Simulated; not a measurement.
**Pentafluorobenzenesulfonate (C6F5O3S−): single points with varied inputs**

How do the results and run time of pentafluorobenzenesulfonate (C6F5O3S−) respond when the settings are drawn wide?

The runs use an electronic-structure code, Gaussian basis; the settings change from run to run.

4 further runs of the same task are left out: 4 that didn't finish.

### Step 1. The molecule

An earlier PBE-D4/def2-SVP relaxation fixed the geometry.

15 atoms, charge -1, spin multiplicity 1.

Atoms are counted from 1 here; the program's logs count them from 0.

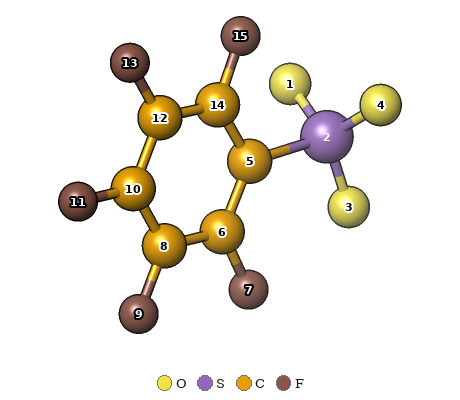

The geometry (oxygen yellow, sulfur purple, carbon amber, fluorine brown); atoms are numbered from 1 in the order of the file.

### Step 2. HF/def2-TZVPP

Options: coordinates scaled by 1.25, a point charge of -1.00 e beside it.

File in.yaml:

```yaml
crystal:
  periodic: [false, false, false]
  atoms:
    - {symbol: O, position_ang: [3.573244, 1.165894, -1.326706]}
    - {symbol: S, position_ang: [3.207089, -0.107667, -0.013379]}
    - {symbol: O, position_ang: [3.677960, -1.856100, -0.441194]}
    - {symbol: O, position_ang: [3.561331, 0.411427, 1.743283]}
    - {symbol: C, position_ang: [0.837416, -0.099177, -0.020671]}
    - {symbol: C, position_ang: [-0.162262, -1.494375, -0.368876]}
    - {symbol: F, position_ang: [0.478793, -2.998148, -0.736976]}
    - {symbol: C, position_ang: [-1.920295, -1.392475, -0.351177]}
    - {symbol: F, position_ang: [-2.863257, -2.748465, -0.689416]}
    - {symbol: C, position_ang: [-2.705247, 0.127808, 0.020285]}
    - {symbol: F, position_ang: [-4.384474, 0.235077, 0.039661]}
    - {symbol: C, position_ang: [-1.726401, 1.540972, 0.372764]}
    - {symbol: F, position_ang: [-2.485541, 3.002741, 0.729831]}
    - {symbol: C, position_ang: [0.023227, 1.410963, 0.348090]}
    - {symbol: F, position_ang: [0.888405, 2.801537, 0.694482]}
basis:
  gaussian: {orbitals: def2-TZVPP, point_charges: [{charge: -1.00, position_ang: [6.942, -0.621, -0.135]}]}
total_charge: -1
hamiltonian: {xc: {name: HF}}
scf: {omitted_lower_state_checks: [starts]}
output: {forces: true}
```

Launch:

```sh
$ dft run in.yaml --threads 4 --pin off --events-out ev --progress --plain --max-ram 6963MiB
```

Standard output (excerpt; [...] marks lines left out):

```text
Functional definition: HF
  name "HF"
  cite "Fock, Z. Phys. 61, 126 (1930) doi:10.1007/BF01340294"
  parent pbe
[...]
3290 factors; their error is unknown
[...]
mean field -36615.00163880 eV, -1345.5764916863 hartree, gradient 1.7e-5 eV, S^2 0.000000; 0 other end points of the search recorded, 0 dependent functions left out
[...]
reference -36615.00163880 eV, -1345.5764916863 hartree; 61, 61 occupied and 415, 415 virtual orbitals, 3290 factors
Total energy: -36615.00163880 eV, -1345.5764916863 hartree
Atom 0 at     3.573244     1.165894    -1.326706 Å, force    -1.780801    -4.418502     4.596178 eV/Å
Atom 1 at     3.207089    -0.107667    -0.013379 Å, force     3.511959     0.039394     0.022259 eV/Å
Atom 2 at     3.677960    -1.856100    -0.441194 Å, force    -2.272364     6.120854     1.496620 eV/Å
Atom 3 at     3.561331     0.411427     1.743283 Å, force    -1.738116    -1.783399    -6.134905 eV/Å
Atom 4 at     0.837416    -0.099177    -0.020671 Å, force    -3.891225     0.224651     0.038222 eV/Å
Atom 5 at    -0.162262    -1.494375    -0.368876 Å, force    -2.013980     0.987058     0.234578 eV/Å
Atom 6 at     0.478793    -2.998148    -0.736976 Å, force    -2.957833     6.682569     1.635451 eV/Å
Atom 7 at    -1.920295    -1.392475    -0.351177 Å, force     0.723265     1.263011     0.314410 eV/Å
Atom 8 at    -2.863257    -2.748465    -0.689416 Å, force     3.813347     5.778088     1.440455 eV/Å
Atom 9 at    -2.705247     0.127808     0.020285 Å, force     1.664733    -0.247362    -0.054017 eV/Å
Atom 10 at    -4.384474     0.235077     0.039661 Å, force     7.064142    -0.452056    -0.081693 eV/Å
Atom 11 at    -1.726401     1.540972     0.372764 Å, force     0.846739    -1.259046    -0.306999 eV/Å
Atom 12 at    -2.485541     3.002741     0.729831 Å, force     3.039809    -6.210183    -1.517720 eV/Å
Atom 13 at     0.023227     1.410963     0.348090 Å, force    -2.246266    -0.557725    -0.146970 eV/Å
Atom 14 at     0.888405     2.801537     0.694482 Å, force    -3.989763    -6.186683    -1.541625 eV/Å
Dipole moment:    -0.194346    -0.092646    -0.024659 e Å
Checks for a lower state left out: starts
```

It took 38 s on 4 threads of Arm Neoverse V1, shared host; peak memory 1.6 GiB.

Largest force 7.521 eV/Å.

### Step 3. RPBE/def2-TZVP

Options: atoms shaken by 0.03 Å, D4 dispersion.

File in.yaml:

```yaml
crystal:
  periodic: [false, false, false]
  atoms:
    - {symbol: O, position_ang: [2.848051, 0.993535, -1.085461]}
    - {symbol: S, position_ang: [2.619441, -0.105517, 0.041122]}
    - {symbol: O, position_ang: [2.915631, -1.489908, -0.393821]}
    - {symbol: O, position_ang: [2.860410, 0.350649, 1.414224]}
    - {symbol: C, position_ang: [0.720060, -0.068520, -0.011032]}
    - {symbol: C, position_ang: [-0.127288, -1.213007, -0.311990]}
    - {symbol: F, position_ang: [0.440726, -2.407178, -0.562666]}
    - {symbol: C, position_ang: [-1.537765, -1.111958, -0.275632]}
    - {symbol: F, position_ang: [-2.347595, -2.201877, -0.528946]}
    - {symbol: C, position_ang: [-2.159987, 0.112410, 0.054825]}
    - {symbol: F, position_ang: [-3.471875, 0.179031, -0.005338]}
    - {symbol: C, position_ang: [-1.367773, 1.224306, 0.318112]}
    - {symbol: F, position_ang: [-1.993200, 2.428680, 0.583726]}
    - {symbol: C, position_ang: [0.016102, 1.152510, 0.274289]}
    - {symbol: F, position_ang: [0.739135, 2.220996, 0.588510]}
basis:
  gaussian: {orbitals: def2-TZVP}
total_charge: -1
hamiltonian: {xc: {name: RPBE}, dispersion: d4}
output: {forces: true}
```

Launched as before.

Standard output (excerpt; [...] marks lines left out):

```text
Functional definition: RPBE
  name "RPBE"
  cite "Hammer, Hansen & Nørskov, Phys. Rev. B 59, 7413 (1999) doi:10.1103/PhysRevB.59.7413"
  cite "Perdew, Burke & Ernzerhof, Phys. Rev. Lett. 77, 3865 (1996) doi:10.1103/PhysRevLett.77.3865"
[...]
2574 factors; their error is unknown
[...]
mean field -36791.30243511 eV, -1352.0554264498 hartree, gradient 2.7e-5 eV, S^2 0.000000; 0 other end points of the search recorded, 0 dependent functions left out
[...]
reference -36791.30247282 eV, -1352.0554278355 hartree; 61, 61 occupied and 410, 410 virtual orbitals, 2574 factors
Total energy: -36793.44143054 eV, -1352.1340330819 hartree
Atom 0 at     2.848051     0.993535    -1.085461 Å, force    -0.039503    -2.806241     2.923903 eV/Å
Atom 1 at     2.619441    -0.105517     0.041122 Å, force    -1.435460     2.574128    -3.960131 eV/Å
[...]
Atom 5 at    -0.127288    -1.213007    -0.311990 Å, force     0.781109     1.658610     0.611574 eV/Å
Atom 6 at     0.440726    -2.407178    -0.562666 Å, force    -0.408542    -0.195646    -0.098549 eV/Å
Atom 7 at    -1.537765    -1.111958    -0.275632 Å, force     0.335556    -0.062166     0.127615 eV/Å
Atom 8 at    -2.347595    -2.201877    -0.528946 Å, force     0.427372     0.431904     0.045175 eV/Å
Atom 9 at    -2.159987     0.112410     0.054825 Å, force     1.790685    -1.086820    -0.539047 eV/Å
Atom 10 at    -3.471875     0.179031    -0.005338 Å, force    -1.737068     0.336017     0.134516 eV/Å
Atom 11 at    -1.367773     1.224306     0.318112 Å, force    -0.528980     0.879178     0.082591 eV/Å
Atom 12 at    -1.993200     2.428680     0.583726 Å, force     0.210736    -0.434812    -0.048171 eV/Å
Atom 13 at     0.016102     1.152510     0.274289 Å, force     1.258396    -2.023482    -0.185911 eV/Å
Atom 14 at     0.739135     2.220996     0.588510 Å, force     0.056553     0.888228     0.153418 eV/Å
Dipole moment:    -1.639538    -0.051066     0.137351 e Å
```

Run time: 14 s. Hardware: 4 threads of Arm Neoverse V1, shared host; peak memory 1.2 GiB.

Largest force 4.937 eV/Å.

### Step 4. LC-wPBE/def2-TZVP

Options: atoms shaken by 0.15 Å.

File in.yaml:

```yaml
crystal:
  periodic: [false, false, false]
  atoms:
    - {symbol: O, position_ang: [2.881414, 0.916932, -0.897289]}
    - {symbol: S, position_ang: [2.656957, -0.095352, -0.244312]}
    - {symbol: O, position_ang: [2.765716, -1.167096, -0.498021]}
    - {symbol: O, position_ang: [2.812768, 0.288433, 1.112260]}
    - {symbol: C, position_ang: [0.865309, -0.046354, -0.097035]}
    - {symbol: C, position_ang: [0.011454, -1.146492, -0.450163]}
    - {symbol: F, position_ang: [0.457738, -2.314318, -0.555272]}
    - {symbol: C, position_ang: [-1.514842, -1.264499, -0.160106]}
    - {symbol: F, position_ang: [-2.357568, -2.388543, -0.821879]}
    - {symbol: C, position_ang: [-2.070479, 0.174974, -0.006674]}
    - {symbol: F, position_ang: [-3.244260, 0.364060, 0.188008]}
    - {symbol: C, position_ang: [-1.349228, 1.407660, 0.438812]}
    - {symbol: F, position_ang: [-1.843168, 2.237791, 0.589676]}
    - {symbol: C, position_ang: [-0.047775, 1.170195, 0.127793]}
    - {symbol: F, position_ang: [0.834845, 2.223879, 0.444037]}
basis:
  gaussian: {orbitals: def2-TZVP}
total_charge: -1
hamiltonian: {xc: {name: LC-wPBE}}
scf: {omitted_lower_state_checks: [starts]}
```

Same command.

Standard output (excerpt; [...] marks lines left out):

```text
Functional definition: LC-wPBE
  name "LC-wPBE"
  cite "Vydrov & Scuseria, J. Chem. Phys. 125, 234109 (2006) doi:10.1063/1.2409292"
  cite "Heyd & Scuseria, J. Chem. Phys. 120, 7274 (2004) doi:10.1063/1.1668634"
  cite "Ernzerhof & Perdew, J. Chem. Phys. 109, 3313 (1998) doi:10.1063/1.476928"
  cite "Perdew, Burke & Ernzerhof, Phys. Rev. Lett. 77, 3865 (1996) doi:10.1103/PhysRevLett.77.3865"
  parent pbe
[...]
2574 factors; their error is unknown
656 factors; integrals over basis functions are off by at most 1.2e-5 eV
[...]
mean field -36753.60043395 eV, -1350.6699034627 hartree, gradient 3.9e-5 eV, S^2 0.000000; 0 other end points of the search recorded, 0 dependent functions left out
reference -36753.60043396 eV, -1350.6699034629 hartree; 61, 61 occupied and 410, 410 virtual orbitals, 2574 factors
Total energy: -36753.60043396 eV, -1350.6699034629 hartree
Checks for a lower state left out: starts
```

It took 17 s on 4 threads of Arm Neoverse V1, shared host; peak memory 1.9 GiB.

### Step 5. wB97X-V/def2-TZVPP

This run has density fitting with cc-pVTZ-jkfit.

File in.yaml:

```yaml
crystal:
  periodic: [false, false, false]
  atoms:
    - {symbol: O, position_ang: [2.858596, 0.932715, -1.061365]}
    - {symbol: S, position_ang: [2.565671, -0.086134, -0.010703]}
    - {symbol: O, position_ang: [2.942368, -1.484880, -0.352955]}
    - {symbol: O, position_ang: [2.849065, 0.329142, 1.394627]}
    - {symbol: C, position_ang: [0.669933, -0.079342, -0.016537]}
    - {symbol: C, position_ang: [-0.129810, -1.195500, -0.295101]}
    - {symbol: F, position_ang: [0.383034, -2.398518, -0.589581]}
    - {symbol: C, position_ang: [-1.536236, -1.113980, -0.280942]}
    - {symbol: F, position_ang: [-2.290606, -2.198772, -0.551533]}
    - {symbol: C, position_ang: [-2.164197, 0.102247, 0.016228]}
    - {symbol: F, position_ang: [-3.507579, 0.188061, 0.031728]}
    - {symbol: C, position_ang: [-1.381121, 1.232777, 0.298211]}
    - {symbol: F, position_ang: [-1.988433, 2.402193, 0.583865]}
    - {symbol: C, position_ang: [0.018581, 1.128771, 0.278472]}
    - {symbol: F, position_ang: [0.710724, 2.241230, 0.555586]}
basis:
  gaussian: {orbitals: def2-TZVPP, fitting: {mean_field: cc-pVTZ-jkfit}}
total_charge: -1
hamiltonian: {xc: {name: wB97X-V}}
scf: {omitted_lower_state_checks: [starts]}
output: {forces: true}
```

The command is unchanged.

Standard output (excerpt; [...] marks lines left out):

```text
Functional definition: wB97X-V
  name "wB97X-V"
  cite "Mardirossian & Head-Gordon, Phys. Chem. Chem. Phys. 16, 9904 (2014) doi:10.1039/C3CP54374A"
  cite "Becke, J. Chem. Phys. 107, 8554 (1997) doi:10.1063/1.475007"
  cite "Vydrov & Van Voorhis, J. Chem. Phys. 133, 244103 (2010) doi:10.1063/1.3521275"
[...]
      + integral(e_c_pw_opposite_spin*poly(b97_u_opposite, cos0, cos1)) + vv10(b, c)
[...]
1227 factors; integrals over basis functions are off by at most 1.3e0 eV
1227 factors; integrals over basis functions are off by at most 3.3e-7 eV
[...]
mean field -36784.32182465 eV, -1351.7988937471 hartree, gradient 3.2e-5 eV, S^2 0.000000; 0 other end points of the search recorded, 0 dependent functions left out
[...]
reference -36784.32182287 eV, -1351.7988936815 hartree; 61, 61 occupied and 415, 415 virtual orbitals, 1227 factors
Total energy: -36784.32182287 eV, -1351.7988936815 hartree
[...]
Atom 6 at     0.383034    -2.398518    -0.589581 Å, force    -0.167913     0.387893     0.094996 eV/Å
Atom 7 at    -1.536236    -1.113980    -0.280942 Å, force     0.200566     0.498547     0.123943 eV/Å
Atom 8 at    -2.290606    -2.198772    -0.551533 Å, force     0.208299     0.283129     0.070626 eV/Å
Atom 9 at    -2.164197     0.102247     0.016228 Å, force     0.606182    -0.060932    -0.012474 eV/Å
Atom 10 at    -3.507579     0.188061     0.031728 Å, force     0.350709    -0.025725    -0.004886 eV/Å
Atom 11 at    -1.381121     1.232777     0.298211 Å, force     0.181890    -0.503290    -0.123418 eV/Å
Atom 12 at    -1.988433     2.402193     0.583865 Å, force     0.179712    -0.310663    -0.075722 eV/Å
Atom 13 at     0.018581     1.128771     0.278472 Å, force    -0.420350    -0.221535    -0.055952 eV/Å
Atom 14 at     0.710724     2.241230     0.555586 Å, force    -0.242131    -0.364769    -0.091181 eV/Å
Dipole moment:    -1.884000     0.032840     0.000480 e Å
Checks for a lower state left out: starts
```

Run time: 53 s. Hardware: 4 threads of Arm Neoverse V1, shared host; peak memory 3.3 GiB.

Largest force 2.629 eV/Å.

### Step 6. The runs in one table

```
             level  charge  multiplicity              geometry  functions  energy (eV)  time
     HF/def2-TZVPP      -1             1  scaled, point charge        476   -36615.002  38 s
    RPBE/def2-TZVP      -1             1                shaken        471   -36793.441  14 s
 LC-wPBE/def2-TZVP      -1             1                shaken        471   -36753.600  17 s
wB97X-V/def2-TZVPP      -1             1               relaxed        476   -36784.322  53 s
```

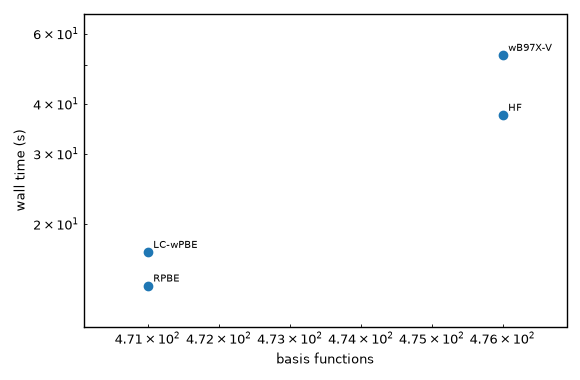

Wall time against the number of basis functions (shared host).

### Step 7. Outcome

| quantity | value |
| --- | --- |
| runs | 4 |
| quickest | RPBE/def2-TZVP, 14 s |
| slowest | wB97X-V/def2-TZVPP, 53 s |

The runs differ in state or geometry as well as level, so their energies can't be set against each other. wB97X-V/def2-TZVPP took 4 times as long as RPBE/def2-TZVP. The jobs differ in tasks and options as well as level. At the PBE-D4/def2-SVP geometry and in the same state, runs without warnings or point charges leave forces up to 2.63 eV/Å (wB97X-V/def2-TZVPP), against 4.9 eV/Å where the atoms were moved.
